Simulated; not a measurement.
# Infrared lines of CsCaBr₃

CsCaBr₃ in the cubic space group Pm3̄m, with a = 5.528 Å. The modes were computed with LDA by linear response on a 2 × 2 × 2 mesh of wavevectors, at the computed lattice constants. Each line is drawn with a width of 8 cm⁻¹, chosen for the plot; the lines are those of transverse modes, and the longitudinal ones of polar modes lie higher.

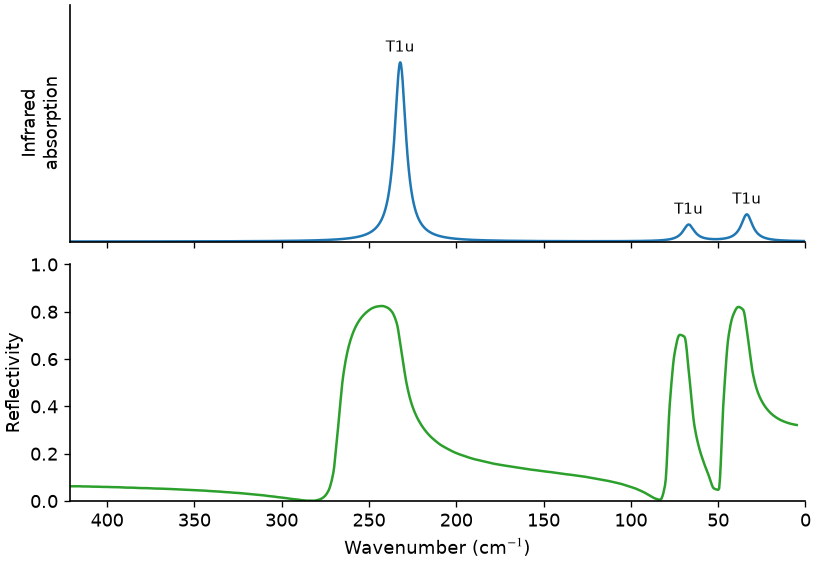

**At which wavenumber is the strongest infrared line?** 232.1 cm⁻¹.

**How many lines does the infrared spectrum show, counting those above 3 % of the strongest?** Three, although there are 12 optical modes at the zone centre.

More than 80 % of the light is reflected from about 35 to 40 cm⁻¹ and from about 235 to 250 cm⁻¹: reststrahlen bands. The reflectivity treats each mode as an oscillator whose damping is assumed to be 2 % of its frequency. Away from the zone centre this structure has imaginary frequencies with LDA, so it isn't stable at this level.

Whether CsCaBr₃ takes this structure at room conditions isn't tested here.

Measured cost: 56 s on 4 threads of Intel Xeon Platinum 8488C (Sapphire Rapids), shared host (DFPT phonons, LDA, CsCaBr3, 5 atoms, k-mesh 4×4×4, cutoff 420 eV, q-mesh 2×2×2).
